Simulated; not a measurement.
# Run report: I, geometry relaxation (part 1 of 2)

System: I (Fmmm, 1 atom in the cell).
Method: DFT LDA, scalar-relativistic, plane waves, PAW, no spin polarisation.

The structure derives from a Materials Project entry. Figures and captions count atoms from 1; the log counts them from 0 in places.

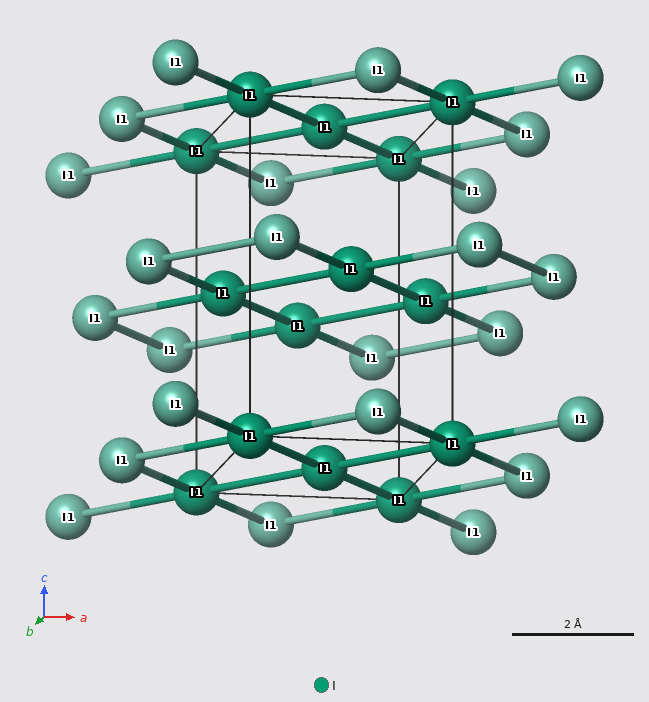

Figure 1. The structure as given in the input (ball-and-stick view of the cell 4 times as large as that of the calculation, set on its symmetry axes, seen at an oblique angle; neighbours outside the cell are drawn fainter; atoms are numbered from 1 in the order of the input).

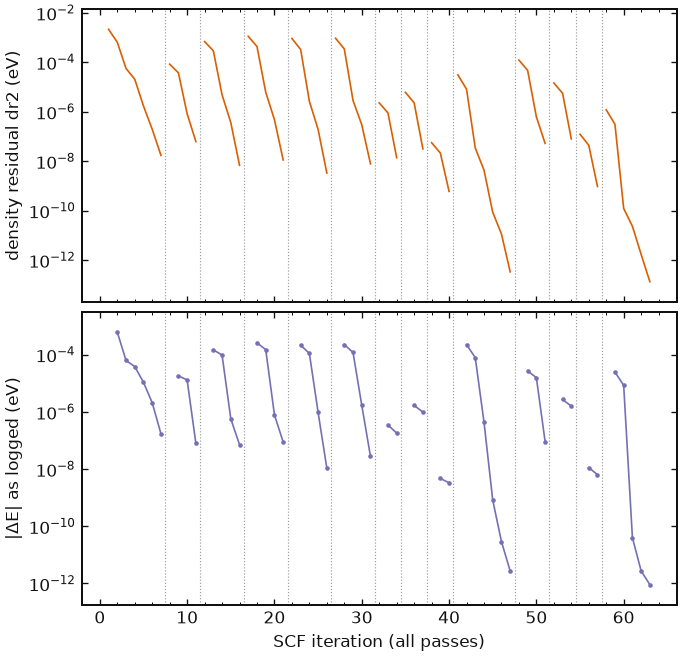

Figure 2. Convergence of the self-consistent field: density residual dr2 and size of the energy change against the SCF iteration. The dotted lines part the SCF passes of the relaxation: geometry steps, rejected trials and re-solves on a re-selected basis. The 14 passes take 3 to 7 iterations each, 63 in all.

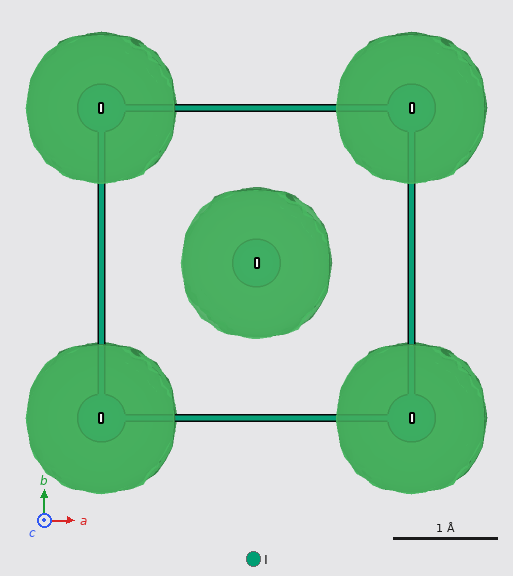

Figure 3. Isosurface of the electron localisation function at 0.65 (green), seen along the c axis. Only the valence region is drawn (cores and ρ < 0.01 e/Å³ removed). Sticks mark near contacts. The outline is the cell set on symmetry axes. Profiles from the grid: I–I (2.99 Å): the ELF peaks at about 0.60 between the atoms. In a PAW calculation such maps are meaningful between the atoms, not at the nuclei.

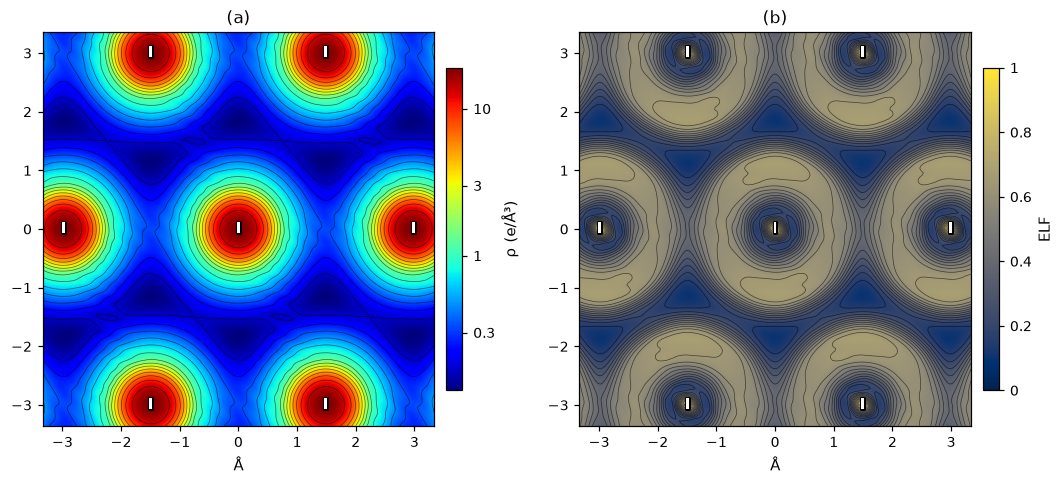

Figure 4. (a) valence charge density (pseudo); (b) electron localisation function on the (011) plane of the conventional cell. Atoms in the plane: I. I–I (2.99 Å): ρ is about 0.33 e/Å³ halfway; the ELF peaks at about 0.60 between the atoms. Away from the nuclei the density in this plane falls to 0.12 e/Å³ at its lowest.

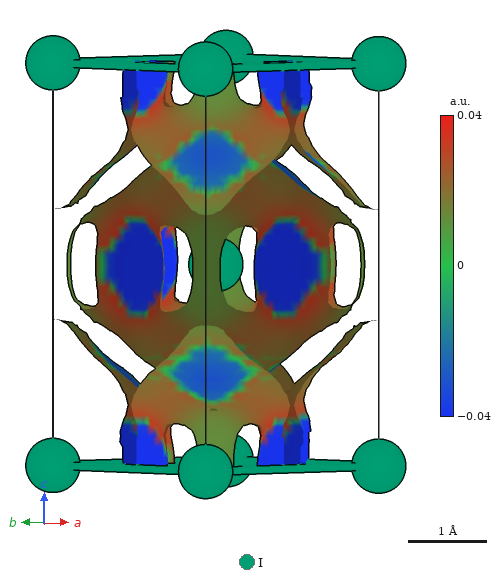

Figure 5. Non-covalent interaction (NCI) plot: the surface where the reduced density gradient is 0.4, for densities under 0.05 a.u., coloured by sign(λ₂)ρ; seen at an oblique angle. The outline is the cell set on symmetry axes. Extended surface: van der Waals contact with attractive (blue) spots.

The input that produced these results follows, with the program's output.

**Input file**
```yaml
crystal:
  lattice:
    - [0.0, 2.3875529458, 2.89765576]
    - [1.7143705922, 0.0, 2.89765576]
    - [1.7143705922, 2.3875529458, 0.0]
  atoms:
    - { symbol: I, position: [0.0, 0.0, 0.0] }
basis:
  ecutwfc: 420
kpoints:
  mp_grid: { grid: [16, 16, 16] }
hamiltonian:
  xc: lda
scf:
  occupations: { method: fermi_dirac, width: 0.1 }
output:
  forces: true
  stress: true
  eigenvalues: true
  write_density: true
  write_potential: true
  elf: true
  volumetric_format: npy
relax:
  adjacent_minimum: "off"
  f_tol: 0.002
  max_steps: 60
  cell: { stress_tol: 0.02, p_target: 25.1 }
```

Command:
```bash
dft run input.yaml --threads 1 --pin off --max-ram 2560MiB --backend cpu --events-out ev --progress --plain --runs-dir out
```

**Log**
```
Engine: dft, aarch64-unknown-linux-gnu
Pseudopotentials: kind: paw
Pseudopotential: I, paw, valence charge 17, recommended cutoff 420 eV (normal), I.paw
Functional definition: SPW92
  exchange = slater_x
  correlation = pw_c
Crystal: 1 atoms, lattice volume = 23.721 Å³
Basis set: ecut = 420 eV, 463 PW (Γ)
Bands: 13, of which v1, the nominal top of the filled ones, is band 9 counted from 1 (8 counted from 0)
Symmetry: 8 space group operations
Space group: Fmmm (ITA 69), of the structure as read, at distance tolerance 2.9e-5 Å
k-points: 621 of 4096
Non-local potential: I, projectors of the file, l = 0: 2, l = 1: 2, l = 2: 2, l = 3: 2
PAW form: soft (Blöchl's): semilocal exchange-correlation on the pseudo side does not see the compensation charge
PAW frozen core: I, regenerated for the run's functional, and the local potential with it (the file was generated under x = pbe(κ = 0.804, μ = 0.2195149727645171), c = pbe(β = 0.06672455060314922))
PAW one-centre angular grid: I, 590 points (default); XC on 64 Gauss nodes
Initial density: superposition of atomic densities (neutral atoms: chi_scale 0, normalization atom), corrected by the library's trained network
Initial wavefunctions: pseudopotential atomic-orbital guess
Functional: x = slater, c = lda
SCF iter   1: F=—  HF=-7355.171410 eV  |F-HF|=—  |Δ(HF+E_count)|=         —  Δρ=5.45e-3  dr2=2.14e-3  ethr=1.77e-3  ⟨swp⟩=5.3  Hψ=49945  notcnv=0
preconditioner: auto → Kerker (q_TF=auto, 2.581 Å⁻¹)  [metal: Δε(μ)=0.002 eV  Ē_g=15.442 eV  σ=0.100 eV  W_gap=0.00  n_scr=10 (ndim 8)  ℏωp=20.2 eV  f_vac=0.000  D(μ)=0.51/eV (n_scr^D=0)]
SCF iter   2: F=—  HF=-7355.170795 eV  |F-HF|=—  |Δ(HF+E_count)|=   6.14e-4  Δρ=3.06e-3  dr2=6.40e-4  ethr=1.26e-5  ⟨swp⟩=1.6  Hψ=13691  notcnv=0
SCF iter   3: F=—  HF=-7355.170733 eV  |F-HF|=—  |Δ(HF+E_count)|=   6.28e-5  Δρ=5.16e-4  dr2=5.59e-5  ethr=3.76e-6  ⟨swp⟩=2.3  Hψ=12165  notcnv=0
SCF iter   4: F=—  HF=-7355.170694 eV  |F-HF|=—  |Δ(HF+E_count)|=   3.85e-5  Δρ=3.04e-4  dr2=2.05e-5  ethr=3.29e-7  ⟨swp⟩=2.6  Hψ=13709  notcnv=0
SCF iter   5: F=—  HF=-7355.170683 eV  |F-HF|=—  |Δ(HF+E_count)|=   1.08e-5  Δρ=9.01e-5  dr2=1.69e-6  ethr=1.20e-7  ⟨swp⟩=2.0  Hψ=13400  notcnv=0
SCF iter   6: F=—  HF=-7355.170681 eV  |F-HF|=—  |Δ(HF+E_count)|=   2.09e-6  Δρ=2.95e-5  dr2=1.94e-7  ethr=9.95e-9  ⟨swp⟩=2.0  Hψ=13393  notcnv=0
SCF iter   7: F=-7355.170681 eV  HF=-7355.170681 eV  |F-HF|=2.60e-8  |Δ(HF+E_count)|=   1.71e-7  Δρ=8.39e-6  dr2=1.71e-8  ethr=5.88e-10  ⟨swp⟩=9.6  Hψ=56624  notcnv=0
SCF 1 converged in 7 iterations: F = -7355.170681 eV  dr2 = 1.71e-8
  greatest PAW one-centre occupation: 1.000 electrons in one spin orbital (limit 2), on the I atom at site 0 (counted from 0), in its partial waves of l = 2
relax step   1: F+E_penalty+E_count = -7355.17068116 eV  Δ(F+E_penalty+E_count) = +0.000e0 eV  max|allowed force component| = 0.000e0 eV/Å  Δτ_max = 0.0000 Å  P = +25.667 GPa  Ω = 23.721 Å³  (7 SCF iters, dr2 threshold 1.00e-7 eV, accepted)
Crystal: 1 atoms, lattice volume = 23.949 Å³
Initial density: handed on by an earlier stage of this run
Initial wavefunctions: those handed on with the density
iter 1 solved again at ethr=4.63e-7 eV; its pass at ethr=3.10e-3 eV (dr2=7.87e-5 eV) is discarded
SCF iter   1: F=—  HF=-7355.209976 eV  |F-HF|=—  |Δ(HF+E_count)|=         —  Δρ=5.40e-4  dr2=8.34e-5  ethr=4.63e-7  ⟨swp⟩=2.2  Hψ=74177  notcnv=0
preconditioner: auto → Kerker (q_TF=auto, 2.577 Å⁻¹)  [metal: Δε(μ)=0.002 eV  Ē_g=15.365 eV  σ=0.100 eV  W_gap=0.00  n_scr=10 (ndim 8)  ℏωp=20.1 eV  f_vac=0.000  D(μ)=0.57/eV (n_scr^D=0)]
SCF iter   2: F=—  HF=-7355.209957 eV  |F-HF|=—  |Δ(HF+E_count)|=   1.83e-5  Δρ=3.41e-4  dr2=3.72e-5  ethr=4.63e-7  ⟨swp⟩=1.0  Hψ=8074  notcnv=0
SCF iter   3: F=—  HF=-7355.209944 eV  |F-HF|=—  |Δ(HF+E_count)|=   1.30e-5  Δρ=6.01e-5  dr2=8.20e-7  ethr=2.19e-7  ⟨swp⟩=2.0  Hψ=10037  notcnv=0
SCF iter   4: F=-7355.209944 eV  HF=-7355.209944 eV  |F-HF|=5.00e-9  |Δ(HF+E_count)|=   7.92e-8  Δρ=1.81e-5  dr2=6.18e-8  ethr=5.88e-10  ⟨swp⟩=10.3  Hψ=59499  notcnv=0
SCF 2 converged in 4 iterations: F = -7355.209944 eV  dr2 = 6.18e-8
relax step   2: F+E_penalty+E_count = -7355.20994422 eV  Δ(F+E_penalty+E_count) = -3.926e-2 eV  max|allowed force component| = 0.000e0 eV/Å  Δτ_max = 0.0000 Å  P = +24.066 GPa  Ω = 23.949 Å³  energy of the carried Pulay correction = -8.698e-5 eV  (4 SCF iters, dr2 threshold 1.00e-7 eV, accepted)
Crystal: 1 atoms, lattice volume = 23.711 Å³
Basis set: ecut = 420 eV, 469 PW (Γ)
iter 1 solved again at ethr=3.35e-6 eV; its pass at ethr=3.10e-3 eV (dr2=5.69e-4 eV) is discarded
SCF iter   1: F=—  HF=-7355.183217 eV  |F-HF|=—  |Δ(HF+E_count)|=         —  Δρ=1.71e-3  dr2=6.85e-4  ethr=3.35e-6  ⟨swp⟩=2.0  Hψ=72533  notcnv=0
preconditioner: auto → Kerker (q_TF=auto, 2.581 Å⁻¹)  [metal: Δε(μ)=0.002 eV  Ē_g=15.413 eV  σ=0.100 eV  W_gap=0.01  n_scr=10 (ndim 8)  ℏωp=20.2 eV  f_vac=0.000  D(μ)=0.55/eV (n_scr^D=0)]
SCF iter   2: F=—  HF=-7355.183070 eV  |F-HF|=—  |Δ(HF+E_count)|=   1.48e-4  Δρ=1.05e-3  dr2=2.89e-4  ethr=3.35e-6  ⟨swp⟩=1.0  Hψ=8073  notcnv=0
SCF iter   3: F=—  HF=-7355.182972 eV  |F-HF|=—  |Δ(HF+E_count)|=   9.75e-5  Δρ=1.72e-4  dr2=4.79e-6  ethr=1.70e-6  ⟨swp⟩=2.0  Hψ=10141  notcnv=0
SCF iter   4: F=—  HF=-7355.182972 eV  |F-HF|=—  |Δ(HF+E_count)|=   5.73e-7  Δρ=3.19e-5  dr2=3.60e-7  ethr=2.82e-8  ⟨swp⟩=1.9  Hψ=9026  notcnv=0
SCF iter   5: F=-7355.182972 eV  HF=-7355.182972 eV  |F-HF|=1.08e-9  |Δ(HF+E_count)|=   7.13e-8  Δρ=6.18e-6  dr2=6.78e-9  ethr=5.88e-10  ⟨swp⟩=10.1  Hψ=59491  notcnv=0
SCF 3 converged in 5 iterations: F = -7355.182972 eV  dr2 = 6.78e-9
relax step   3: F+E_penalty+E_count = -7355.18297180 eV  Δ(F+E_penalty+E_count) = +2.697e-2 eV  max|allowed force component| = 0.000e0 eV/Å  Δτ_max = 0.0000 Å  P = +25.122 GPa  Ω = 23.711 Å³  energy of the carried Pulay correction = -4.574e-6 eV  (5 SCF iters, dr2 threshold 1.00e-7 eV, accepted)
Crystal: 1 atoms, lattice volume = 23.645 Å³
Basis set: ecut = 420 eV, 465 PW (Γ)
iter 1 solved again at ethr=5.58e-6 eV; its pass at ethr=3.10e-3 eV (dr2=9.48e-4 eV) is discarded
SCF iter   1: F=—  HF=-7355.192356 eV  |F-HF|=—  |Δ(HF+E_count)|=         —  Δρ=2.38e-3  dr2=1.11e-3  ethr=5.58e-6  ⟨swp⟩=2.0  Hψ=73185  notcnv=0
preconditioner: auto → Kerker (q_TF=auto, 2.582 Å⁻¹)  [metal: Δε(μ)=0.008 eV  Ē_g=15.444 eV  σ=0.100 eV  W_gap=0.02  n_scr=10 (ndim 8)  ℏωp=20.2 eV  f_vac=0.000  D(μ)=0.44/eV (n_scr^D=0)]
SCF iter   2: F=—  HF=-7355.192095 eV  |F-HF|=—  |Δ(HF+E_count)|=   2.61e-4  Δρ=1.42e-3  dr2=4.33e-4  ethr=5.58e-6  ⟨swp⟩=1.0  Hψ=8074  notcnv=0
SCF iter   3: F=—  HF=-7355.191944 eV  |F-HF|=—  |Δ(HF+E_count)|=   1.51e-4  Δρ=1.83e-4  dr2=6.13e-6  ethr=2.54e-6  ⟨swp⟩=2.0  Hψ=10115  notcnv=0
SCF iter   4: F=—  HF=-7355.191945 eV  |F-HF|=—  |Δ(HF+E_count)|=   7.87e-7  Δρ=3.80e-5  dr2=4.73e-7  ethr=3.60e-8  ⟨swp⟩=2.3  Hψ=11176  notcnv=0
SCF iter   5: F=-7355.191945 eV  HF=-7355.191945 eV  |F-HF|=9.44e-10  |Δ(HF+E_count)|=   8.77e-8  Δρ=7.36e-6  dr2=1.11e-8  ethr=5.88e-10  ⟨swp⟩=10.2  Hψ=59279  notcnv=0
SCF 4 converged in 5 iterations: F = -7355.191945 eV  dr2 = 1.11e-8
relax step   4: F+E_penalty+E_count = -7355.19194459 eV  Δ(F+E_penalty+E_count) = -8.973e-3 eV  max|allowed force component| = 0.000e0 eV/Å  Δτ_max = 0.0000 Å  P = +24.930 GPa  Ω = 23.645 Å³  energy of the carried Pulay correction = +1.911e-5 eV  (5 SCF iters, dr2 threshold 1.00e-7 eV, accepted)
Crystal: 1 atoms, lattice volume = 23.478 Å³
Basis set: ecut = 420 eV, 457 PW (Γ)
iter 1 solved again at ethr=4.76e-6 eV; its pass at ethr=3.10e-3 eV (dr2=8.09e-4 eV) is discarded
SCF iter   1: F=—  HF=-7355.185186 eV  |F-HF|=—  |Δ(HF+E_count)|=         —  Δρ=2.34e-3  dr2=9.11e-4  ethr=4.76e-6  ⟨swp⟩=1.9  Hψ=73096  notcnv=0
preconditioner: auto → Kerker (q_TF=auto, 2.585 Å⁻¹)  [metal: Δε(μ)=0.026 eV  Ē_g=15.513 eV  σ=0.100 eV  W_gap=0.06  n_scr=10 (ndim 8)  ℏωp=20.3 eV  f_vac=0.000  D(μ)=0.46/eV (n_scr^D=0)]
SCF iter   2: F=—  HF=-7355.184971 eV  |F-HF|=—  |Δ(HF+E_count)|=   2.15e-4  Δρ=1.37e-3  dr2=3.29e-4  ethr=4.76e-6  ⟨swp⟩=1.0  Hψ=8074  notcnv=0
SCF iter   3: F=—  HF=-7355.184860 eV  |F-HF|=—  |Δ(HF+E_count)|=   1.11e-4  Δρ=1.35e-4  dr2=2.62e-6  ethr=1.94e-6  ⟨swp⟩=2.0  Hψ=9936  notcnv=0
SCF iter   4: F=—  HF=-7355.184861 eV  |F-HF|=—  |Δ(HF+E_count)|=   9.65e-7  Δρ=3.03e-5  dr2=1.91e-7  ethr=1.54e-8  ⟨swp⟩=2.2  Hψ=12139  notcnv=0
SCF iter   5: F=-7355.184861 eV  HF=-7355.184861 eV  |F-HF|=3.43e-10  |Δ(HF+E_count)|=   1.07e-8  Δρ=3.95e-6  dr2=3.29e-9  ethr=5.88e-10  ⟨swp⟩=9.5  Hψ=55303  notcnv=0
SCF 5 converged in 5 iterations: F = -7355.184861 eV  dr2 = 3.29e-9
relax step   5: F+E_penalty+E_count = -7355.18486093 eV  Δ(F+E_penalty+E_count) = +7.084e-3 eV  max|allowed force component| = 0.000e0 eV/Å  Δτ_max = 0.0000 Å  P = +25.105 GPa  Ω = 23.478 Å³  energy of the carried Pulay correction = +8.254e-5 eV  (5 SCF iters, dr2 threshold 1.00e-7 eV, accepted)
Crystal: 1 atoms, lattice volume = 23.193 Å³
Basis set: ecut = 420 eV, 453 PW (Γ)
iter 1 solved again at ethr=5.36e-6 eV; its pass at ethr=3.10e-3 eV (dr2=9.12e-4 eV) is discarded
SCF iter   1: F=—  HF=-7355.149666 eV  |F-HF|=—  |Δ(HF+E_count)|=         —  Δρ=2.37e-3  dr2=9.35e-4  ethr=5.36e-6  ⟨swp⟩=2.0  Hψ=73023  notcnv=0
preconditioner: auto → Kerker (q_TF=auto, 2.591 Å⁻¹)  [metal: Δε(μ)=0.009 eV  Ē_g=15.601 eV  σ=0.100 eV  W_gap=0.02  n_scr=10 (ndim 8)  ℏωp=20.4 eV  f_vac=0.000  D(μ)=0.51/eV (n_scr^D=0)]
SCF iter   2: F=—  HF=-7355.149438 eV  |F-HF|=—  |Δ(HF+E_count)|=   2.27e-4  Δρ=1.39e-3  dr2=3.44e-4  ethr=5.36e-6  ⟨swp⟩=1.0  Hψ=8074  notcnv=0
SCF iter   3: F=—  HF=-7355.149319 eV  |F-HF|=—  |Δ(HF+E_count)|=   1.20e-4  Δρ=1.40e-4  dr2=2.83e-6  ethr=2.02e-6  ⟨swp⟩=2.0  Hψ=10172  notcnv=0
SCF iter   4: F=—  HF=-7355.149320 eV  |F-HF|=—  |Δ(HF+E_count)|=   1.71e-6  Δρ=3.76e-5  dr2=2.96e-7  ethr=1.66e-8  ⟨swp⟩=2.2  Hψ=12108  notcnv=0
SCF iter   5: F=-7355.149320 eV  HF=-7355.149320 eV  |F-HF|=6.98e-10  |Δ(HF+E_count)|=   2.76e-8  Δρ=5.82e-6  dr2=7.76e-9  ethr=5.88e-10  ⟨swp⟩=9.7  Hψ=55485  notcnv=0
SCF 6 converged in 5 iterations: F = -7355.149320 eV  dr2 = 7.76e-9
relax step   6: F+E_penalty+E_count = -7355.14932026 eV  Δ(F+E_penalty+E_count) = +3.554e-2 eV  max|allowed force component| = 0.000e0 eV/Å  Δτ_max = 0.0000 Å  P = +25.397 GPa  Ω = 23.193 Å³  energy of the carried Pulay correction = +1.859e-4 eV  (5 SCF iters, dr2 threshold 1.00e-7 eV, accepted)
Crystal: 1 atoms, lattice volume = 23.249 Å³
iter 1 solved again at ethr=1.52e-8 eV; its pass at ethr=3.10e-3 eV (dr2=2.59e-6 eV) is discarded
SCF iter   1: F=—  HF=-7355.158141 eV  |F-HF|=—  |Δ(HF+E_count)|=         —  Δρ=1.20e-4  dr2=2.27e-6  ethr=1.52e-8  ⟨swp⟩=3.0  Hψ=67905  notcnv=0
preconditioner: auto → Kerker (q_TF=auto, 2.590 Å⁻¹)  [metal: Δε(μ)=0.008 eV  Ē_g=15.587 eV  σ=0.100 eV  W_gap=0.02  n_scr=10 (ndim 8)  ℏωp=20.4 eV  f_vac=0.000  D(μ)=0.51/eV (n_scr^D=0)]
SCF iter   2: F=—  HF=-7355.158141 eV  |F-HF|=—  |Δ(HF+E_count)|=   3.49e-7  Δρ=7.27e-5  dr2=8.91e-7  ethr=1.34e-8  ⟨swp⟩=1.0  Hψ=8073  notcnv=0
SCF iter   3: F=-7355.158141 eV  HF=-7355.158141 eV  |F-HF|=1.81e-9  |Δ(HF+E_count)|=   1.81e-7  Δρ=8.95e-6  dr2=1.37e-8  ethr=5.88e-10  ⟨swp⟩=8.0  Hψ=57400  notcnv=0
SCF 7 converged in 3 iterations: F = -7355.158141 eV  dr2 = 1.37e-8
relax step   7: F+E_penalty+E_count = -7355.15814083 eV  Δ(F+E_penalty+E_count) = -8.821e-3 eV  max|allowed force component| = 0.000e0 eV/Å  Δτ_max = 0.0000 Å  P = +25.088 GPa  Ω = 23.249 Å³  energy of the carried Pulay correction = +1.641e-4 eV  (3 SCF iters, dr2 threshold 1.00e-7 eV, accepted)
Crystal: 1 atoms, lattice volume = 23.225 Å³
iter 1 solved again at ethr=5.09e-8 eV; its pass at ethr=3.10e-3 eV (dr2=8.65e-6 eV) is discarded
```

The LDA cell relaxation behind this took 3.1 min (wall time) on one thread of Arm Neoverse V1, with a peak memory of 0.47 GiB. The host was shared, and the program was a development build.
